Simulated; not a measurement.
# PS2 (doublet): PBE0, B3LYP over a scan of the distance S1–P2, cc-pVDZ, part 2 of 3

Gaussian basis; cc-pVDZ, all electrons in the functionals. The steps go on from the part before.

**9. PBE0, 3.474 Å**

in.yaml

```yaml
crystal:
  periodic: [false, false, false]
  atoms:
    - {symbol: S, position_ang: [0.000000, -0.666040, 2.698978]}
    - {symbol: P, position_ang: [0.000000, 0.729268, -0.482498]}
    - {symbol: S, position_ang: [0.000000, -0.038410, -2.232900]}
basis:
  gaussian: {orbitals: cc-pVDZ}
magnetization: {spin_polarized: true, initial_magnetization: 1}
hamiltonian: {xc: {name: PBE0}}
output: {forces: true, orbitals: {seedname: orbitals}}
```

Command:

```sh
dft run in.yaml --threads 1 --pin off --events-out ev --progress --plain --max-ram 2393MiB
```

The log of the run:

```text
Functional definition: PBE0
  name "PBE0"
  cite "Adamo & Barone, J. Chem. Phys. 110, 6158 (1999) doi:10.1063/1.478522"
  cite "Perdew, Burke & Ernzerhof, Phys. Rev. Lett. 77, 3865 (1996) doi:10.1103/PhysRevLett.77.3865"
  parent pbe
  parameter a = 0.25
  parameter kappa = 0.804
  parameter beta = 0.06672455060314922
  exchange = (1 - a)*pbe_x(kappa = kappa, mu = beta*pi^2/3) + a*exact_x
  correlation = pbe_c(beta = beta)
582 factors; integrals over basis functions are off by at most 8.8e-4 eV
mean field evaluation 1: about -30940.6624 eV, gradient 1.8e1 eV
mean field evaluation 2: about -30835.8956 eV, gradient 8.0e1 eV
mean field evaluation 4: about -30943.7831 eV, gradient 1.3e1 eV
mean field evaluation 8: about -30943.8759 eV, gradient 1.3e1 eV
mean field evaluation 16: about -30945.7051 eV, gradient 5.2e-5 eV
mean field evaluation 32: about -30942.2205 eV, gradient 1.4e1 eV
mean field evaluation 64: about -30945.2452 eV, gradient 3.5e-4 eV
mean field evaluation 96: about -30945.3809 eV, gradient 4.4e-3 eV
mean field evaluation 128: about -30945.3809 eV, gradient 2.4e-5 eV
mean field evaluation 160: about -30945.7051 eV, gradient 1.2e-8 eV
mean field -30945.70512483 eV, -1137.2336875852 hartree, gradient 1.2e-8 eV, S^2 1.481707; 8 other end points of the search recorded, 0 dependent functions left out
the calculation of the forces begins
reference -30945.70514715 eV, -1137.2336884056 hartree; 24, 23 occupied and 30, 31 virtual orbitals, 582 factors
Total energy: -30945.70514715 eV, -1137.2336884056 hartree
Atom 0 at     0.000000    -0.666040     2.698978 Å, force     0.000000     0.158374    -0.570657 eV/Å
Atom 1 at     0.000000     0.729268    -0.482498 Å, force    -0.000000    -0.140761     0.229952 eV/Å
Atom 2 at     0.000000    -0.038410    -2.232900 Å, force     0.000000    -0.017612     0.340706 eV/Å
Dipole moment:     0.000000     0.207658    -0.361029 e Å
```

It took 24 s on 1 thread of Arm Neoverse V1, shared host.

From the report: ⟨S²⟩ of the determinant 1.482 (pure doublet: 0.75). The determinant is far from a pure spin state, so its energy mixes those of several spin states (harmless only where they are near-degenerate, as at dissociation).

From 1.911 Å: +2.783 eV.

The fields below are evaluated on a grid from the run's orbitals.

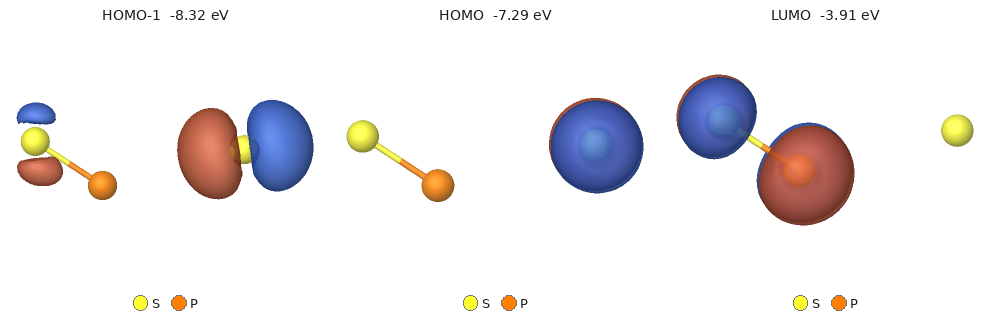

PBE0/cc-pVDZ orbitals (alpha spin) near the gap, drawn at the value that encloses 70 % of each; the two colours are the two signs.

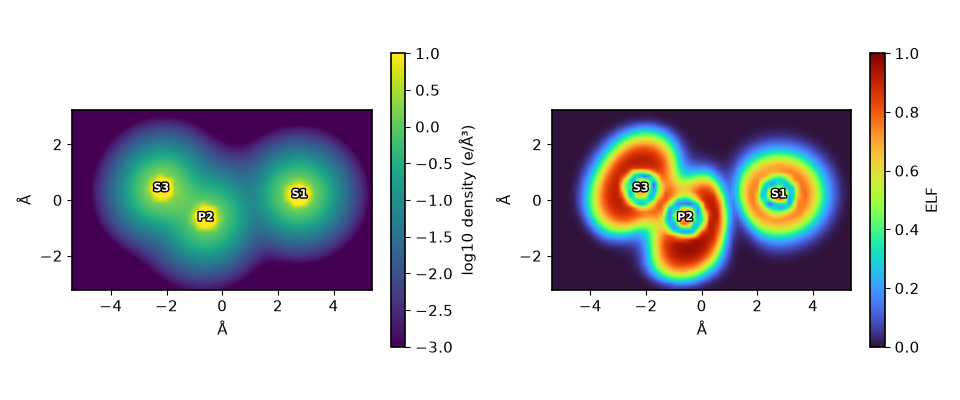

Density (left) and ELF (right) in a plane through or near 3 of the atoms.

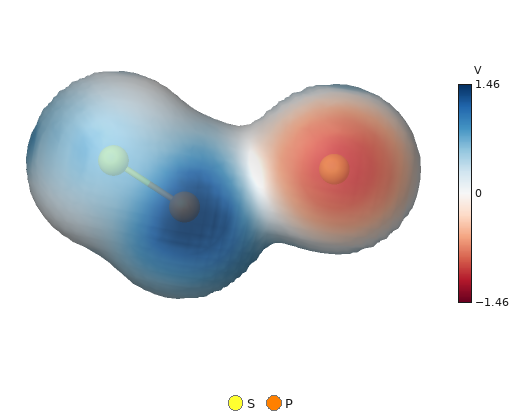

Electrostatic potential on the surface of density 0.002 e/bohr³; red is low, blue high. It runs from -0.99 V near S1 to 1.46 V near P2.

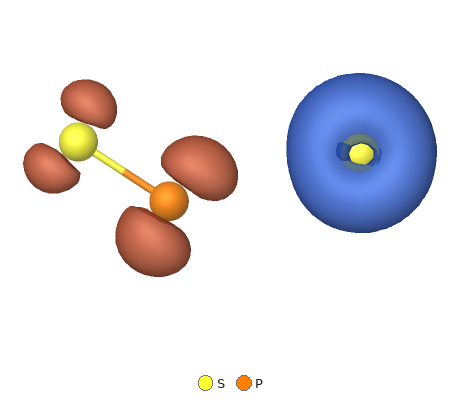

Spin density at ±0.06 e/Å³ (alpha excess blue, beta excess red).

**10. PBE0, 4.117 Å**

in.yaml

```yaml
crystal:
  periodic: [false, false, false]
  atoms:
    - {symbol: S, position_ang: [0.000000, -0.837223, 3.089297]}
    - {symbol: P, position_ang: [0.000000, 0.816341, -0.681036]}
    - {symbol: S, position_ang: [0.000000, 0.048663, -2.431438]}
basis:
  gaussian: {orbitals: cc-pVDZ}
magnetization: {spin_polarized: true, initial_magnetization: 1}
hamiltonian: {xc: {name: PBE0}}
output: {forces: true, orbitals: {seedname: orbitals}}
```

Same command.

The log of the run:

```text
Functional definition: PBE0
  name "PBE0"
  cite "Adamo & Barone, J. Chem. Phys. 110, 6158 (1999) doi:10.1063/1.478522"
  cite "Perdew, Burke & Ernzerhof, Phys. Rev. Lett. 77, 3865 (1996) doi:10.1103/PhysRevLett.77.3865"
  parent pbe
  parameter a = 0.25
  parameter kappa = 0.804
  parameter beta = 0.06672455060314922
  exchange = (1 - a)*pbe_x(kappa = kappa, mu = beta*pi^2/3) + a*exact_x
  correlation = pbe_c(beta = beta)
581 factors; integrals over basis functions are off by at most 8.9e-4 eV
mean field evaluation 1: about -30940.1638 eV, gradient 1.7e1 eV
mean field evaluation 2: about -30810.6405 eV, gradient 6.8e1 eV
mean field evaluation 4: about -30938.1192 eV, gradient 2.5e1 eV
mean field evaluation 8: about -30945.2426 eV, gradient 1.3e0 eV
mean field evaluation 16: about -30945.4801 eV, gradient 9.5e-6 eV
mean field evaluation 32: about -30939.3949 eV, gradient 1.6e1 eV
mean field evaluation 64: about -30945.0906 eV, gradient 6.3e-3 eV
mean field evaluation 96: about -30945.0906 eV, gradient 4.6e-3 eV
mean field evaluation 128: about -30944.9722 eV, gradient 1.1e0 eV
mean field -30945.48012734 eV, -1137.2254190801 hartree, gradient 1.3e-10 eV, S^2 1.672315; 8 other end points of the search recorded, 0 dependent functions left out
the calculation of the forces begins
reference -30945.48015105 eV, -1137.2254199514 hartree; 24, 23 occupied and 30, 31 virtual orbitals, 581 factors
Total energy: -30945.48015105 eV, -1137.2254199514 hartree
Atom 0 at     0.000000    -0.837223     3.089297 Å, force    -0.000000     0.055341    -0.180381 eV/Å
Atom 1 at     0.000000     0.816341    -0.681036 Å, force    -0.000000    -0.036527     0.106540 eV/Å
Atom 2 at     0.000000     0.048663    -2.431438 Å, force     0.000000    -0.018814     0.073841 eV/Å
Dipole moment:    -0.000000     0.140044    -0.117967 e Å
```

Run time: 28 s. Hardware: 1 thread of Arm Neoverse V1, shared host.

From the report: ⟨S²⟩ of the determinant 1.672 (pure doublet: 0.75). The determinant is far from a pure spin state, so its energy mixes those of several spin states (harmless only where they are near-degenerate, as at dissociation).

From 1.911 Å: +3.008 eV.

**11. PBE0, 5.270 Å**

in.yaml

```yaml
crystal:
  periodic: [false, false, false]
  atoms:
    - {symbol: S, position_ang: [0.000000, -1.144181, 3.789201]}
    - {symbol: P, position_ang: [0.000000, 0.972477, -1.037046]}
    - {symbol: S, position_ang: [0.000000, 0.204799, -2.787448]}
basis:
  gaussian: {orbitals: cc-pVDZ}
magnetization: {spin_polarized: true, initial_magnetization: 1}
hamiltonian: {xc: {name: PBE0}}
output: {forces: true, orbitals: {seedname: orbitals}}
```

The command is unchanged.

The log of the run:

```text
Functional definition: PBE0
  name "PBE0"
  cite "Adamo & Barone, J. Chem. Phys. 110, 6158 (1999) doi:10.1063/1.478522"
  cite "Perdew, Burke & Ernzerhof, Phys. Rev. Lett. 77, 3865 (1996) doi:10.1103/PhysRevLett.77.3865"
  parent pbe
  parameter a = 0.25
  parameter kappa = 0.804
  parameter beta = 0.06672455060314922
  exchange = (1 - a)*pbe_x(kappa = kappa, mu = beta*pi^2/3) + a*exact_x
  correlation = pbe_c(beta = beta)
578 factors; integrals over basis functions are off by at most 8.9e-4 eV
mean field evaluation 1: about -30939.1247 eV, gradient 1.7e1 eV
mean field evaluation 2: about -30798.7334 eV, gradient 6.5e1 eV
mean field evaluation 4: about -30938.9877 eV, gradient 1.8e1 eV
mean field evaluation 8: about -30944.6560 eV, gradient 2.7e0 eV
mean field evaluation 16: about -30945.3950 eV, gradient 1.2e-4 eV
mean field evaluation 32: about -30945.3965 eV, gradient 2.5e-2 eV
mean field evaluation 64: about -30938.0638 eV, gradient 2.5e1 eV
mean field evaluation 96: about -30942.7230 eV, gradient 1.3e-3 eV
mean field evaluation 128: about -30945.3942 eV, gradient 4.9e-2 eV
mean field -30945.39887616 eV, -1137.2224331541 hartree, gradient 1.7e-10 eV, S^2 1.757929; 10 other end points of the search recorded, 0 dependent functions left out
the calculation of the forces begins
reference -30945.39890358 eV, -1137.2224341618 hartree; 24, 23 occupied and 30, 31 virtual orbitals, 578 factors
Total energy: -30945.39890358 eV, -1137.2224341618 hartree
Atom 0 at     0.000000    -1.144181     3.789201 Å, force     0.000000     0.005434    -0.013821 eV/Å
Atom 1 at     0.000000     0.972477    -1.037046 Å, force    -0.000000     0.062078     0.163809 eV/Å
Atom 2 at     0.000000     0.204799    -2.787448 Å, force     0.000000    -0.067512    -0.149988 eV/Å
Dipole moment:     0.000000     0.060365     0.157488 e Å
```

Run time: 37 s. Hardware: 1 thread of Arm Neoverse V1, shared host.

From the report: ⟨S²⟩ of the determinant 1.758 (pure doublet: 0.75). The determinant is far from a pure spin state, so its energy mixes those of several spin states (harmless only where they are near-degenerate, as at dissociation).

From 1.911 Å: +3.089 eV.

**12. PBE0, 6.428 Å**

in.yaml

```yaml
crystal:
  periodic: [false, false, false]
  atoms:
    - {symbol: S, position_ang: [0.000000, -1.452471, 4.492139]}
    - {symbol: P, position_ang: [0.000000, 1.129290, -1.394599]}
    - {symbol: S, position_ang: [0.000000, 0.361612, -3.145001]}
basis:
  gaussian: {orbitals: cc-pVDZ}
magnetization: {spin_polarized: true, initial_magnetization: 1}
hamiltonian: {xc: {name: PBE0}}
output: {orbitals: {seedname: orbitals}}
```

Launched as before.

The log of the run, cut to the lines that bear on the results:

```text
Functional definition: PBE0
  name "PBE0"
  cite "Adamo & Barone, J. Chem. Phys. 110, 6158 (1999) doi:10.1063/1.478522"
  cite "Perdew, Burke & Ernzerhof, Phys. Rev. Lett. 77, 3865 (1996) doi:10.1103/PhysRevLett.77.3865"
  parent pbe
[...]
578 factors; integrals over basis functions are off by at most 8.9e-4 eV
[...]
mean field -30945.39155139 eV, -1137.2221639740 hartree, gradient 6.4e-6 eV, S^2 1.758041; 8 other end points of the search recorded, 0 dependent functions left out
reference -30945.39158052 eV, -1137.2221650442 hartree; 24, 23 occupied and 30, 31 virtual orbitals, 578 factors
Total energy: -30945.39158052 eV, -1137.2221650442 hartree
```

Run time: 25 s. Hardware: 1 thread of Arm Neoverse V1, shared host.

From the report: ⟨S²⟩ of the determinant 1.758 (pure doublet: 0.75). The determinant is far from a pure spin state, so its energy mixes those of several spin states (harmless only where they are near-degenerate, as at dissociation).

From 1.911 Å: +3.097 eV.

Orbitals, density, ELF and potential are computed afterwards from the orbital file.

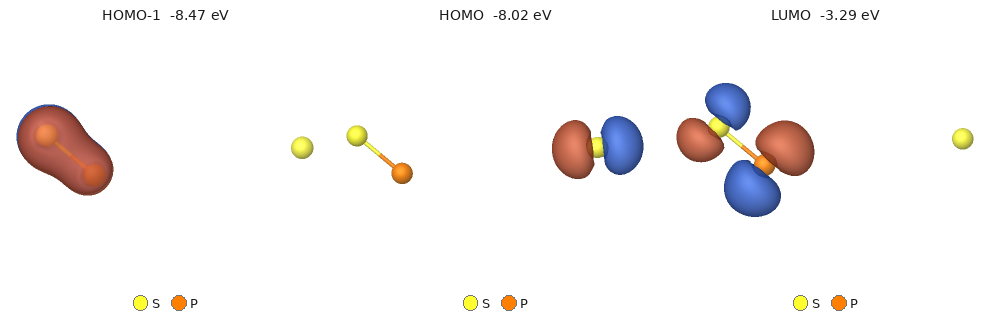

Frontier orbitals at PBE0/cc-pVDZ (alpha spin); each surface holds 70 % of the orbital's density, blue and red mark the sign.

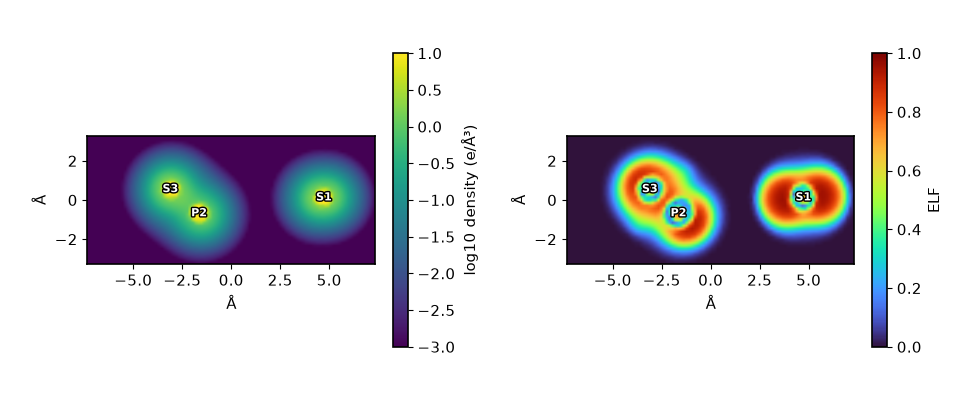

Density (left) and ELF (right) in a plane through or near 3 of the atoms.

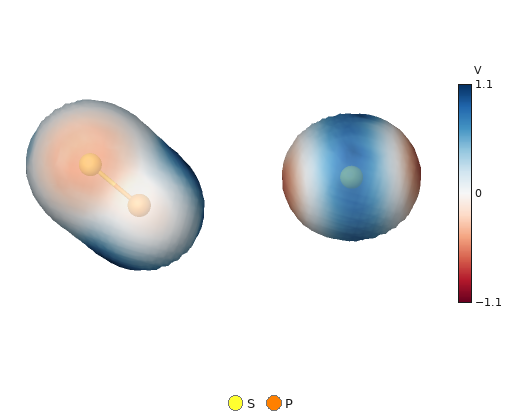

The potential that a unit positive charge feels on the 0.002 e/bohr³ surface, from -0.58 V near S1 to 1.10 V near P2.

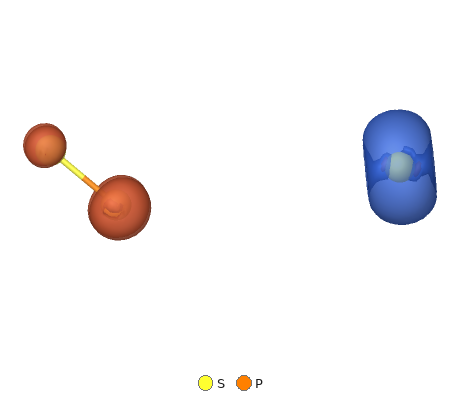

Spin density at ±0.09 e/Å³ (alpha excess blue, beta excess red).

**13. B3LYP, 1.528 Å**

in.yaml

```yaml
crystal:
  periodic: [false, false, false]
  atoms:
    - {symbol: S, position_ang: [0.000000, -0.147964, 1.517701]}
    - {symbol: P, position_ang: [0.000000, 0.465746, 0.118364]}
    - {symbol: S, position_ang: [0.000000, -0.301932, -1.632038]}
basis:
  gaussian: {orbitals: cc-pVDZ}
magnetization: {spin_polarized: true, initial_magnetization: 1}
hamiltonian: {xc: {name: B3LYP}}
```

Same command.

The log of the run, cut to the lines that bear on the results:

```text
Functional definition: B3LYP
  name "B3LYP"
  cite "Stephens, Devlin, Chabalowski & Frisch, J. Phys. Chem. 98, 11623 (1994) doi:10.1021/j100096a001"
  cite "Becke, Phys. Rev. A 38, 3098 (1988) doi:10.1103/PhysRevA.38.3098"
  cite "Lee, Yang & Parr, Phys. Rev. B 37, 785 (1988) doi:10.1103/PhysRevB.37.785"
  cite "Vosko, Wilk & Nusair, Can. J. Phys. 58, 1200 (1980) doi:10.1139/p80-159"
[...]
576 factors; integrals over basis functions are off by at most 9.8e-4 eV
[...]
mean field -30955.63952297 eV, -1137.5987699832 hartree, gradient 4.5e-5 eV, S^2 0.753975; 0 other end points of the search recorded, 0 dependent functions left out
reference -30955.63972230 eV, -1137.5987773083 hartree; 24, 23 occupied and 30, 31 virtual orbitals, 576 factors
Total energy: -30955.63972230 eV, -1137.5987773083 hartree
```

It took 2.9 s on 1 thread of Arm Neoverse V1, shared host.

From the report: ⟨S²⟩ of the determinant 0.754 (pure doublet: 0.75).

**14. B3LYP, 1.681 Å**

in.yaml

```yaml
crystal:
  periodic: [false, false, false]
  atoms:
    - {symbol: S, position_ang: [0.000000, -0.188697, 1.610577]}
    - {symbol: P, position_ang: [0.000000, 0.486465, 0.071123]}
    - {symbol: S, position_ang: [0.000000, -0.281213, -1.679279]}
basis:
  gaussian: {orbitals: cc-pVDZ}
magnetization: {spin_polarized: true, initial_magnetization: 1}
hamiltonian: {xc: {name: B3LYP}}
```

The command is unchanged.

The log of the run, cut to the lines that bear on the results:

```text
Functional definition: B3LYP
  name "B3LYP"
  cite "Stephens, Devlin, Chabalowski & Frisch, J. Phys. Chem. 98, 11623 (1994) doi:10.1021/j100096a001"
  cite "Becke, Phys. Rev. A 38, 3098 (1988) doi:10.1103/PhysRevA.38.3098"
  cite "Lee, Yang & Parr, Phys. Rev. B 37, 785 (1988) doi:10.1103/PhysRevB.37.785"
  cite "Vosko, Wilk & Nusair, Can. J. Phys. 58, 1200 (1980) doi:10.1139/p80-159"
[...]
576 factors; integrals over basis functions are off by at most 1.0e-3 eV
[...]
mean field -30959.23567885 eV, -1137.7309262740 hartree, gradient 3.3e-5 eV, S^2 0.754174; 0 other end points of the search recorded, 0 dependent functions left out
reference -30959.23588009 eV, -1137.7309336695 hartree; 24, 23 occupied and 30, 31 virtual orbitals, 576 factors
Total energy: -30959.23588009 eV, -1137.7309336695 hartree
```

Wall time 3 s (1 thread of Arm Neoverse V1, shared host).

From the report: ⟨S²⟩ of the determinant 0.754 (pure doublet: 0.75).

**15. B3LYP, 1.911 Å**

in.yaml

```yaml
crystal:
  periodic: [false, false, false]
  atoms:
    - {symbol: S, position_ang: [0.000000, -0.250020, 1.750402]}
    - {symbol: P, position_ang: [0.000000, 0.517658, 0.000000]}
    - {symbol: S, position_ang: [0.000000, -0.250020, -1.750402]}
basis:
  gaussian: {orbitals: cc-pVDZ}
magnetization: {spin_polarized: true, initial_magnetization: 1}
hamiltonian: {xc: {name: B3LYP}}
```

Launched as before.

The log of the run, cut to the lines that bear on the results:

```text
Functional definition: B3LYP
  name "B3LYP"
  cite "Stephens, Devlin, Chabalowski & Frisch, J. Phys. Chem. 98, 11623 (1994) doi:10.1021/j100096a001"
  cite "Becke, Phys. Rev. A 38, 3098 (1988) doi:10.1103/PhysRevA.38.3098"
  cite "Lee, Yang & Parr, Phys. Rev. B 37, 785 (1988) doi:10.1103/PhysRevB.37.785"
  cite "Vosko, Wilk & Nusair, Can. J. Phys. 58, 1200 (1980) doi:10.1139/p80-159"
[...]
580 factors; integrals over basis functions are off by at most 7.7e-4 eV
[...]
mean field -30960.79176971 eV, -1137.7881115584 hartree, gradient 1.9e-5 eV, S^2 0.754877; 0 other end points of the search recorded, 0 dependent functions left out
reference -30960.79197424 eV, -1137.7881190749 hartree; 24, 23 occupied and 30, 31 virtual orbitals, 580 factors
Total energy: -30960.79197424 eV, -1137.7881190749 hartree
```

It took 3 s on 1 thread of Arm Neoverse V1, shared host.

From the report: ⟨S²⟩ of the determinant 0.755 (pure doublet: 0.75).

(Continued in part 3 of 3.)
